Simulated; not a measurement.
# Single-point calculation, with input and output: AlNH₄

System: AlNH₄.
Method: RKS BHLYP-D4/def2-TZVPP.

The geometry comes from this level: PBE0-D4/def2-TZVP.

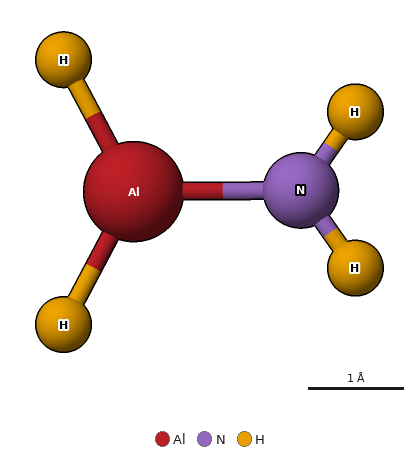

*The structure as given in the input (ball-and-stick view, seen at a tilt). Sticks mark near contacts.*

## Input file
```yaml
crystal:
  periodic: [false, false, false]
  atoms:
    - {symbol: Al, position_ang: [0.105247, 0.681296, 1.438339]}
    - {symbol: N, position_ang: [-1.632124, 0.616726, 1.126896]}
    - {symbol: H, position_ang: [0.838610, 2.073044, 1.258527]}
    - {symbol: H, position_ang: [0.828445, -0.656488, 1.879281]}
    - {symbol: H, position_ang: [-2.195939, 1.401791, 0.843536]}
    - {symbol: H, position_ang: [-2.201474, -0.210273, 1.207044]}
basis:
  gaussian: {orbitals: def2-TZVPP}
hamiltonian: {xc: {name: BHLYP}, dispersion: d4}
```

Run on 4 threads of Arm Neoverse V2, 23 GiB of memory available, shared host.

Command:
```bash
dft run in.yaml --threads 4 --pin off --events-out ev --progress --plain --max-ram 9574MiB
```

## Log
```
Functional definition: BHLYP
  name "BHLYP"
  cite "Becke, J. Chem. Phys. 98, 1372 (1993) doi:10.1063/1.464304"
  cite "Becke, Phys. Rev. A 38, 3098 (1988) doi:10.1103/PhysRevA.38.3098"
  cite "Lee, Yang & Parr, Phys. Rev. B 37, 785 (1988) doi:10.1103/PhysRevB.37.785"
  parameter a = 0.5
  exchange = (1 - a)*b88_x + a*exact_x
  correlation = lyp_c
710 factors; their error is unknown
mean field evaluation 1: about -8147.3779 eV, gradient 5.4e1 eV
mean field evaluation 2: about -8143.4339 eV, gradient 6.5e1 eV
mean field evaluation 4: about -8152.7729 eV, gradient 4.6e-1 eV
mean field evaluation 8: about -8152.8058 eV, gradient 1.9e-1 eV
mean field -8152.80587020 eV, -299.6100895597 hartree, gradient 1.6e-5 eV, S^2 0.000000; 0 other end points of the search recorded, 0 dependent functions left out
reference -8152.80603084 eV, -299.6100954631 hartree; 12, 12 occupied and 117, 117 virtual orbitals, 710 factors
Total energy: -8152.88460071 eV, -299.6129828524 hartree
```

## Summary

| quantity | value |
| --- | --- |
| outcome | converged |
| total energy | −8152.8846 eV |
| mean-field energy | −8152.8060 eV |
| dispersion energy | −0.0786 eV |
| SCF solution under orbital rotations | stable |
| wall time | 0.55 s (CPU time 1.9 s) |
| peak memory | 0.5 GiB |
